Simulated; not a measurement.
**AlN (Fm-3m): the cell at rest**

Wanted: the relaxed cell of AlN (Fm-3m).

Calculated with an electronic-structure code; DFT LDA, scalar-relativistic, plane waves, PAW; PAW set soft_1.

## (1) Set-up

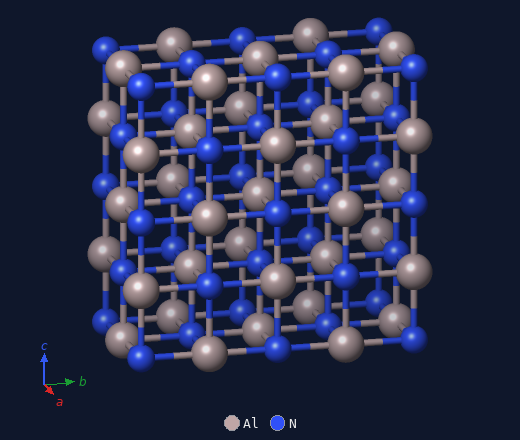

The cell as given, slightly off an axis (aluminium light grey, nitrogen blue). 1×2×2 cells are drawn. This picture shows the conventional cell, with its axes. Some periodic images of atoms are drawn too.

Structure file:

```
Al N
1.0
     0.00000    2.03452    2.03452
     2.03452    0.00000    2.03452
     2.03452    2.03452    0.00000
Al N
1 1
Direct
  0.50000 0.50000 0.50000
  0.00000 0.00000 0.00000
```

## (2) Probe on a coarse mesh

First a cheap look: the gap decides the mesh and the occupations, the pressure tells how far the cell has to move.

Contents of input.yaml:

```yaml
crystal:
  lattice:
    - [0.0, 2.034518, 2.034518]
    - [2.034518, 0.0, 2.034518]
    - [2.034518, 2.034518, 0.0]
  atoms:
    - { symbol: Al, position: [0.5, 0.5, 0.5] }
    - { symbol: "N", position: [0.0, 0.0, 0.0] }
kpoints:
  mp_grid: { grid: [8, 8, 8] }
hamiltonian:
  xc: lda
  pseudopotentials: { kind: paw, paw: { folder: soft_1 }, xc_functional: pbe }
scf:
  occupations: { method: gaussian, width: 0.1 }
output:
  forces: true
  stress: true
  eigenvalues: true
```

The run is started by

```sh
dft run input.yaml --threads 4 --pin off --max-ram 10240MiB --backend cpu --events-out ev --progress --plain --runs-dir out
```

Numbers of over 12 decimals in the logs are rounded to 6 here.

Log:

```text
Engine: dft, aarch64-unknown-linux-gnu
Pseudopotentials: kind: paw
Pseudopotential: Al, paw, valence charge 3, recommended cutoff 420 eV (normal), soft_1/Al.paw
Pseudopotential: N, paw, valence charge 5, recommended cutoff 420 eV (normal), soft_1/N.paw
Functional definition: SPW92
  exchange = slater_x
  correlation = pw_c
Crystal: 2 atoms, lattice volume = 16.843 Å³
[...]
--- Band table (eV; the first three rows and the last of 29) ---
  k-point 0: bands = ["-6.5624", "10.6596", "10.6596", "10.6596", "16.1402", "22.5709", "22.5709", "22.5709"]
  k-point 1: bands = ["-6.2460", "9.1830", "10.4789", "10.4789", "16.9880", "21.4497", "22.9730", "22.9730"]
  k-point 2: bands = ["-5.3442", "6.3814", "10.0864", "10.0864", "17.3670", "21.5168", "22.6570", "22.6570"]
  k-point 28: bands = ["-2.1691", "5.0461", "5.0461", "6.7655", "18.4001", "21.1609", "21.1609", "22.5363"]
[key lines of the parts left out:]
SCF converged after 6 iterations
Free energy (F): -889.637091 eV
Fermi energy:    12.804245 eV
P = ⅓ Tr σ = -11.0868 GPa (-110.868 kbar)
```

Elapsed: 0.28 s, on 4 threads of Arm Neoverse V1, shared host; peak memory 0.23 GiB.

Numbers from this step:

```yaml
pressure: -11.09 GPa
gap_on_the_k_mesh: 4.289 eV
volume_per_atom: 8.421 Å³
direct_gap_on_mesh: 5.481 eV
```

The coarse mesh shows a gap of 4.29 eV and a pressure of -11.1 GPa.

## (3) Coarse relaxation

The start is far from rest, so a relaxation with loose tolerances brings it close first.

Changes to input.yaml since step 2:

```diff
@@ -19 +19,6 @@
   eigenvalues: true
+relax:
+  adjacent_minimum: "off"
+  f_tol: 0.05
+  max_steps: 80
+  cell: { stress_tol: 0.5 }
```

Log:

```text
[...]
Crystal: 2 atoms, lattice volume = 16.843 Å³
Basis set: ecut = 420 eV, 331 PW (Γ)
Bands: 8, of which v1, the nominal top of the filled ones, is band 4 counted from 1 (3 counted from 0)
Symmetry: 48 space group operations
[...]
k-points: 29 of 512
[...]
--- Relaxed structure (3 steps of the walk, 3 accepted, 1 SCFs on fresh bases) ---
  F+E_penalty+E_count = -889.66293372 eV   max|allowed force component| = 1.085e-30 eV/Å   (the final SCF, on the basis selected at the relaxed cell)
  cell:  # Å, volume = 16.1097 Å³
    - [0, 2.004562, 2.004562]
    - [2.004562, 0, 2.004562]
    - [2.004562, 2.004562, 0]
  atoms:
    - { symbol: Al, position: [0.500000, 0.500000, 0.500000] }
    - { symbol: N, position: [0, 0, 0] }
[key lines of the parts left out:]
SCF converged after 4 iterations
Free energy (F): -889.662934 eV
Fermi energy:    13.653949 eV
P = ⅓ Tr σ = 0.2266 GPa (2.266 kbar)
```

Wall time 0.86 s (4 threads); peak memory 0.25 GiB; 2.2 s of CPU time.

The steps of the relaxation:

| step | energy less that of the first step (eV) | largest force component (eV/Å) | pressure (GPa) | volume (Å³) |
| --- | --- | --- | --- | --- |
| 1 | 0.0000 | 0.0000 | -11.09 | 16.84 |
| 2 | -0.0194 | 0.0000 | -5.96 | 16.50 |
| 3 | -0.0273 | 0.0000 | 0.40 | 16.11 |
| 4* | -0.0258 | 0.0000 | 0.23 | 16.11 |

Relaxation steps marked * repeat the geometry before them on a plane-wave basis chosen anew for their cell, so energy and pressure can jump there.

Forces are held to the 48 operations that the run works with; a distortion that breaks them can't arise in this run.

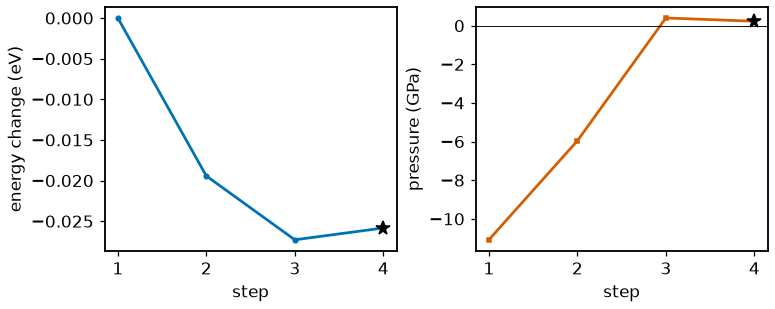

Energy and pressure along the relaxation. Stars mark steps on a basis chosen anew.

| conventional cell, symmetrised | before | after | change |
| --- | --- | --- | --- |
| a (Å) | 4.069 | 4.009 | -1.5 % |
| b (Å) | 4.069 | 4.009 | -1.5 % |
| c (Å) | 4.069 | 4.009 | -1.5 % |
| volume (Å³/atom) | 8.42 | 8.05 | -4.4 % |

Final coordinates:

```xyz
2
Lattice="0.0000 2.0046 2.0046 2.0046 0.0000 2.0046 2.0046 2.0046 0.0000" Properties=species:S:1:pos:R:3 pbc="T T T"
Al    2.0046    2.0046    2.0046
N     0.0000    0.0000    0.0000
```

This step gave:

```yaml
pressure: 0.2266 GPa
gap_on_the_k_mesh: 4.719 eV
volume_per_atom: 8.055 Å³
direct_gap_on_mesh: 6.124 eV
```

In this step the volume went from 8.42 to 8.05 Å³/atom.

## (4) Bringing the structure to rest

Harmonic phonons are second derivatives at a point where the forces vanish, and they are wanted at zero stress, so atoms and cell are relaxed first.

Contents of input.yaml:

```yaml
crystal:
  lattice:
    - [0.0, 2.0045623634, 2.0045623634]
    - [2.0045623634, 0.0, 2.0045623634]
    - [2.0045623634, 2.0045623634, 0.0]
  atoms:
    - { symbol: Al, position: [0.5, 0.5, 0.5] }
    - { symbol: "N", position: [0.0, 0.0, 0.0] }
kpoints:
  mp_grid: { grid: [10, 10, 10] }
hamiltonian:
  xc: lda
  pseudopotentials: { kind: paw, paw: { folder: soft_1 }, xc_functional: pbe }
scf:
  occupations: { method: gaussian, width: 0.02 }
output:
  forces: true
  stress: true
  eigenvalues: true
  write_density: true
  write_potential: true
  elf: true
  volumetric_format: npy
relax:
  adjacent_minimum: "off"
  f_tol: 0.005
  max_steps: 80
  cell: { stress_tol: 0.05 }
```

Log:

```text
[...]
Crystal: 2 atoms, lattice volume = 16.110 Å³
Basis set: ecut = 420 eV, 331 PW (Γ)
Bands: 8, of which v1, the nominal top of the filled ones, is band 4 counted from 1 (3 counted from 0)
[... 1 set-up line as in the run before ...]
[...]
k-points: 47 of 1000
[...]
SCF iter   1: F=—  HF=-890.757416 eV  |F-HF|=—  |Δ(HF+E_count)|=         —  Δρ=1.32e-1  dr2=3.08e0  ethr=3.10e-3  ⟨swp⟩=4.5  Hψ=2587  notcnv=0
[...]
SCF iter   6: F=-889.663267 eV  HF=-889.663267 eV  |F-HF|=3.49e-10  |Δ(HF+E_count)|=   2.39e-7  Δρ=5.45e-6  dr2=1.83e-9  ethr=1.25e-9  ⟨swp⟩=8.1  Hψ=2435  notcnv=0
SCF 1 converged in 6 iterations: F = -889.663267 eV  dr2 = 1.83e-9
[...]
relax step   1: F+E_penalty+E_count = -889.66326680 eV  Δ(F+E_penalty+E_count) = +0.000e0 eV  max|allowed force component| = 5.670e-31 eV/Å  Δτ_max = 0.0000 Å  P = +0.224 GPa  Ω = 16.110 Å³  (6 SCF iters, dr2 threshold 1.00e-7 eV, accepted)
Crystal: 2 atoms, lattice volume = 16.116 Å³
[...]
SCF iter   2: F=-889.663257 eV  HF=-889.663258 eV  |F-HF|=9.68e-8  |Δ(HF+E_count)|=   3.65e-7  Δρ=3.06e-5  dr2=9.93e-8  ethr=1.57e-9  ⟨swp⟩=5.0  Hψ=1809  notcnv=0
SCF 2 converged in 2 iterations: F = -889.663257 eV  dr2 = 9.93e-8
relax step   2: F+E_penalty+E_count = -889.66325743 eV  Δ(F+E_penalty+E_count) = +9.363e-6 eV  max|allowed force component| = 2.136e-31 eV/Å  Δτ_max = 0.0000 Å  P = +0.120 GPa  Ω = 16.116 Å³  energy of the carried Pulay correction = -1.562e-5 eV  (2 SCF iters, dr2 threshold 1.26e-7 eV, accepted)
Crystal: 2 atoms, lattice volume = 16.122 Å³
[...]
SCF iter   3: F=-889.663242 eV  HF=-889.663242 eV  |F-HF|=1.12e-8  |Δ(HF+E_count)|=   4.40e-8  Δρ=9.62e-6  dr2=9.50e-9  ethr=4.48e-10  ⟨swp⟩=6.5  Hψ=1532  notcnv=0
SCF 3 converged in 3 iterations: F = -889.663242 eV  dr2 = 9.50e-9
relax step   3: F+E_penalty+E_count = -889.66324219 eV  Δ(F+E_penalty+E_count) = +1.524e-5 eV  max|allowed force component| = 1.972e-31 eV/Å  Δτ_max = 0.0000 Å  P = +0.005 GPa  Ω = 16.122 Å³  energy of the carried Pulay correction = -3.354e-5 eV  (3 SCF iters, dr2 threshold 3.58e-8 eV, accepted)
[...]
SCF iter   4: F=-889.663242 eV  HF=-889.663242 eV  |F-HF|=1.14e-13  |Δ(HF+E_count)|=  5.19e-10  Δρ=8.61e-8  dr2=3.91e-13  ethr=1.00e-12  ⟨swp⟩=3.9  Hψ=1653  notcnv=0
SCF 4 converged in 4 iterations: F = -889.663242 eV  dr2 = 3.91e-13
relax step   4: F+E_penalty+E_count = -889.66324219 eV  Δ(F+E_penalty+E_count) = -1.093e-9 eV  max|allowed force component| = 3.287e-31 eV/Å  Δτ_max = 0.0000 Å  P = +0.007 GPa  Ω = 16.122 Å³  stress off target by 7.46e-3 GPa  SCF on the basis re-selected at this cell (its energy is not comparable with the rows above)  (4 SCF iters)
basis re-selected at this cell: Δ(F+E_penalty+E_count) = -1.093e-9 eV, ΔP = +0.002 GPa vs the last step (what re-selecting the basis moved, of the pressure what is left beyond the Pulay correction that the steps carried, after the strain that the cell walked since its last selection, with what the two solves' SCF thresholds leave and, on support functions, any second-order correction that the steps lacked; it is no m [...]
SCF converged after 4 iterations
Free energy (F): -889.663242 eV
[...]
Internal energy: -889.663242 eV  (E = F + TS)
E sigma→0 (E₀):  -889.663242 eV
Fermi energy:    13.638497 eV
[...]
--- Stress (GPa, compression-positive) ---
        0.007462      -0.000000      -0.000000
       -0.000000       0.007462       0.000000
       -0.000000      -0.000000       0.007462
  P = ⅓ Tr σ = 0.0075 GPa (0.075 kbar)
--- Band table (eV; the first three rows and the last of 47) ---
[...]
--- Relaxed structure (3 steps of the walk, 3 accepted, 1 SCFs on fresh bases) ---
[...]
cell:  # Å, volume = 16.1223 Å³
    - [0, 2.005084, 2.005084]
    - [2.005084, 0, 2.005084]
    - [2.005084, 2.005084, 0]
  atoms:
    - { symbol: Al, position: [0.5, 0.5, 0.5] }
    - { symbol: N, position: [0, 0, 0] }
```

Elapsed: 0.99 s, on 4 threads; peak memory 0.26 GiB; 2.8 s of CPU time.

Little changed from the start: no atom moved by 0.005 Å and no cell edge by 0.1 %.

Numbers from this step:

```
pressure           : 0.007462 GPa
gap on the k-mesh  : 4.711 eV
volume per atom    : 8.061 Å³
direct gap on mesh : 6.113 eV
```

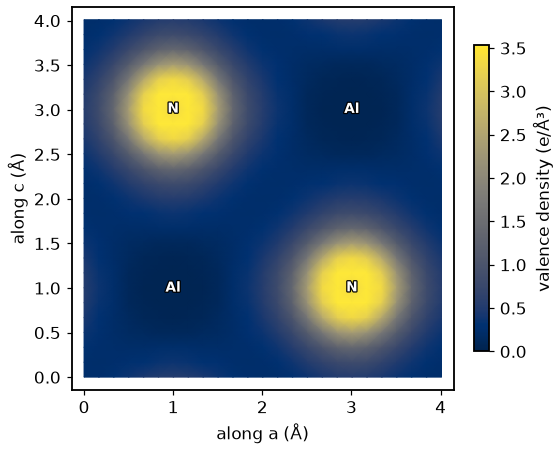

Valence density in the ac plane of the conventional cell at fractional y = 0.000, with atoms of Al and N within 0.2 Å of it. It is the smooth field of the valence electrons, not physical close to the nuclei. The map starts off the cell's origin, so that atoms lie inside it.

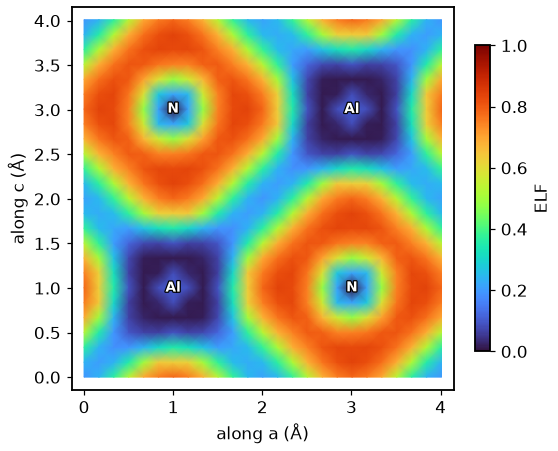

ELF in the ac plane of the conventional cell at fractional y = 0.000, with atoms of Al and N within 0.2 Å of it. It is the smooth field of the valence electrons, not physical close to the nuclei. The map starts off the cell's origin, so that atoms lie inside it.

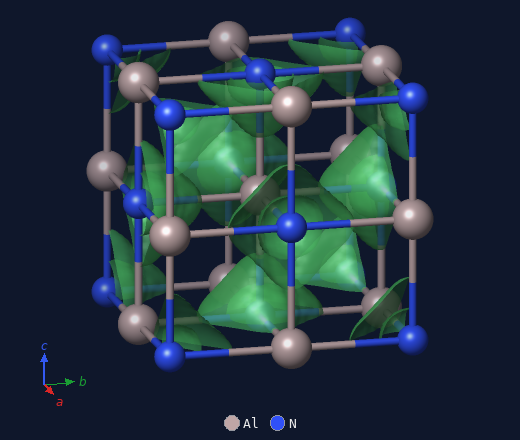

Surface of ELF = 0.76.

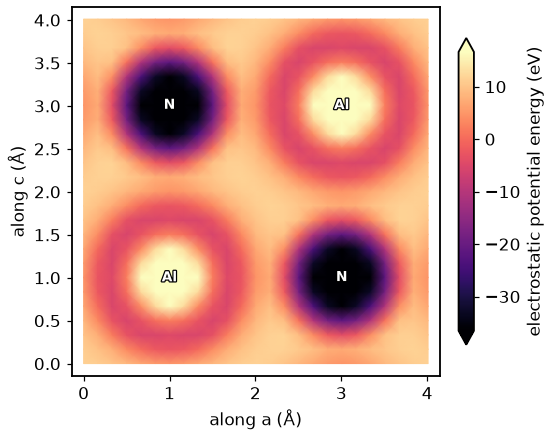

Electrostatic potential energy in the ac plane of the conventional cell at fractional y = 0.000, with atoms of Al and N within 0.2 Å of it. With pseudopotentials it is smooth inside the atoms' cores, unlike the true potential. The map starts off the cell's origin, so that atoms lie inside it.

In this step the volume went from 8.05 to 8.06 Å³/atom.

## (5) Tight relaxation

Phonons need a cell at rest on their own settings, so the relaxation is repeated with tight tolerances on forces and stress on the k mesh and occupations of the first response run.

Contents of input.yaml:

```yaml
crystal:
  lattice:
    - [0.0, 2.0050836306, 2.0050836306]
    - [2.0050836306, 0.0, 2.0050836306]
    - [2.0050836306, 2.0050836306, 0.0]
  atoms:
    - { symbol: Al, position: [0.5, 0.5, 0.5] }
    - { symbol: "N", position: [0.0, 0.0, 0.0] }
kpoints:
  mp_grid: { grid: [12, 12, 12] }
hamiltonian:
  xc: lda
  pseudopotentials: { kind: paw, paw: { folder: soft_1 }, xc_functional: pbe }
scf:
  occupations: { method: fixed }
output:
  forces: true
  stress: true
  eigenvalues: true
relax:
  adjacent_minimum: "off"
  f_tol: 0.001
  max_steps: 60
  cell: { stress_tol: 0.01 }
```

Log:

```text
[...]
Crystal: 2 atoms, lattice volume = 16.122 Å³
Basis set: ecut = 420 eV, 331 PW (Γ)
Bands: 8, of which v1, the nominal top of the filled ones, is band 4 counted from 1 (3 counted from 0)
[... 1 set-up line as in the run before ...]
[...]
k-points: 72 of 1728
[...]
0.000000       0.000000       0.006348
  P = ⅓ Tr σ = 0.0063 GPa (0.063 kbar)
--- Band table (eV; the first three rows and the last of 72) ---
[...]
--- Relaxed structure (2 steps of the walk, 2 accepted, 1 SCFs on fresh bases) ---
[...]
cell:  # Å, volume = 16.1226 Å³
    - [0, 2.005096, 2.005096]
    - [2.005096, 0, 2.005096]
    - [2.005096, 2.005096, 0]
  atoms:
    - { symbol: Al, position: [0.5, 0.5, 0.5] }
    - { symbol: N, position: [0, 0, 0] }
[key lines of the parts left out:]
SCF converged after 4 iterations
Free energy (F): -889.663327 eV
Fermi energy:    11.282475 eV
```

Wall time 0.89 s (4 threads); peak memory 0.26 GiB.

Little changed from the start: no atom moved by 0.005 Å and no cell edge by 0.1 %.

This step gave:

```yaml
pressure: 0.006348 GPa
```

The forces vanish by symmetry and the pressure is 0.006 GPa, within the tolerances set. The cell now holds 8.06 Å³/atom.

## (6) Summary of results

| Quantity | Value |
| --- | --- |
| space group after relaxation (within 0.01 Å) | Fm-3m |
| lattice constant a | 4.010 Å |
| lattice constant b | 4.010 Å |
| lattice constant c | 4.010 Å |
| volume per atom | 8.06 Å³ |
| gap on the k-mesh | 4.71 eV |

What this shows: The forces vanish by symmetry and the pressure is 0.006 GPa, within the tolerances set. The cell now holds 8.06 Å³/atom. The relaxation keeps the symmetry of its start, so it says nothing on stability against lower symmetry. The PAW files were made for PBE and serve the other functionals too.

[Logs are printed without paths, hosts, clocks, repeated set-up lines and the standing remarks that a program may print on its own settings, such as how far it seeks lower states.]

[Hosts, paths, dates, database ids (printed as entryN), source tags and the programs' standing remarks are cut or masked in the printed files.]
